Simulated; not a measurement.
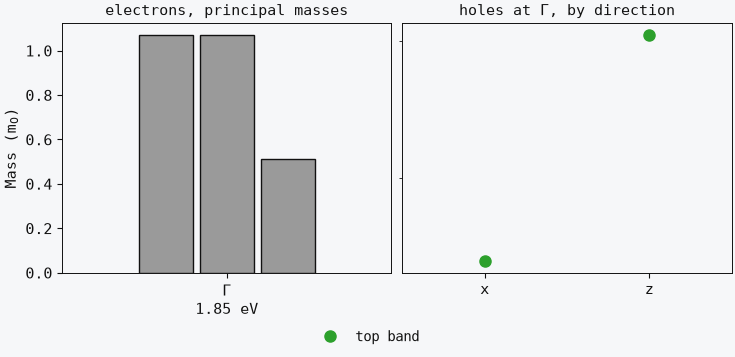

Effective masses at the band extrema of rutile TiO2, space group P4_2/mnm, 6 atoms in the cell, in a cell relaxed beforehand (a = 4.548 Å, c = 2.917 Å (tetragonal axes)), in units of the free-electron mass, from finite differences of the levels. Left, the three principal masses of each conduction valley, with its energy above the valence top; right, the masses of the band at the valence top.

Level of theory: LDA, all-electron LAPW, no spin polarisation, no spin-orbit coupling, 6×6×8 k mesh, fixed occupations.

Question: What are the masses of the lowest valley?

Answer: It lies at Γ, 1.85 eV above the valence top, with one mass of 0.513 and two of 1.07. Its 1 equivalent valley gives a density-of-states mass N^(2/3) (m1 m2 m3)^(1/3) = 0.837.

Question: How do the hole masses depend on direction?

Answer: Along x (in the plane) 2.52; along z (along c) 4.05.

Not shown: two further valence bands at Γ, 0.470 eV under the top.

LDA, GGA and most meta-GGA functionals understate gaps. An understated gap makes light masses too light.

The run behind this (6 atoms in its input) took 91 s of wall time on one thread of Arm Neoverse V2, with a peak memory of 0.67 GiB. The command was `dft run input.yaml --threads 1 --pin off --max-ram 3072MiB --backend cpu --events-out ev --progress --plain --runs-dir out`. The host was shared, and the program was a development build.
